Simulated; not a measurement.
MgTi2N (4 atoms in the cell), run with an electronic-structure code.

```
crystal:
  lattice:
    - [3.5499124435, 0.0, 0.0]
    - [0.0, 3.5499124435, 0.0]
    - [0.0, 0.0, 4.4040289176]
  atoms:
    - { symbol: Mg, position: [0.5, 0.5, 0.0] }
    - { symbol: Ti, position: [0.0, 0.5, 0.5] }
    - { symbol: Ti, position: [0.5, 0.0, 0.5] }
    - { symbol: "N", position: [0.0, 0.0, 0.0] }
basis:
  ecutwfc: "120 eV"
kpoints:
  mp_grid: { grid: [14, 14, 10] }
hamiltonian:
  xc: pbe
scf:
  occupations: { method: gaussian, width: 0.1 }
  max_iter: 75
output:
  forces: true
  eigenvalues: true
  stress: true
```

Command:
```bash
dft run input.yaml --threads 1 --pin off --max-ram 2560MiB --backend cpu --events-out ev --progress --plain --runs-dir out
```

Q: How does the iteration go?

A: It converged, after 8 iterations. The residual falls at every step. From the first spectrum the program read the system as a metal and chose the Kerker preconditioner. The input holds a fault (a cutoff far too low). The SCF closed all the same, which doesn't make the results meaningful for the real system.

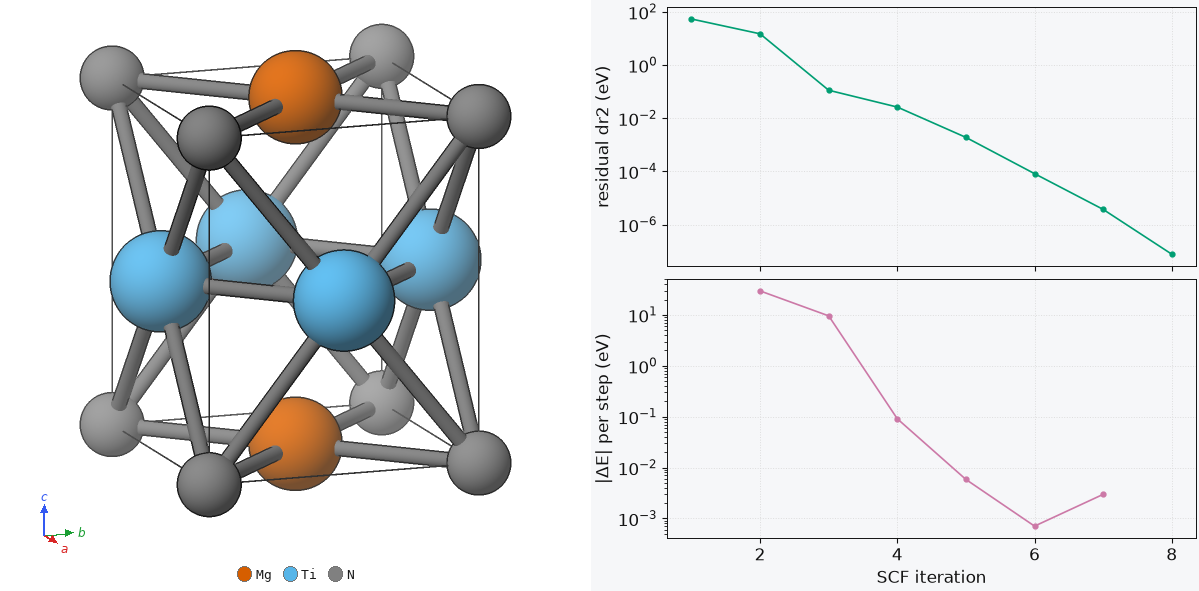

Beside the plot: the structure in its conventional cell.

SCF iterations of a calculation: density residual dr2, step-to-step change of the Harris–Foulkes energy. Energy differences below 3 × 10⁻⁶ eV aren't drawn. The starting density is a sum of atomic densities corrected by a trained network.

The run behind this (4 atoms in its input) took 5 s on one thread of Arm Neoverse V1, with a peak memory of 0.33 GiB. The host was shared, and the program was a development build.
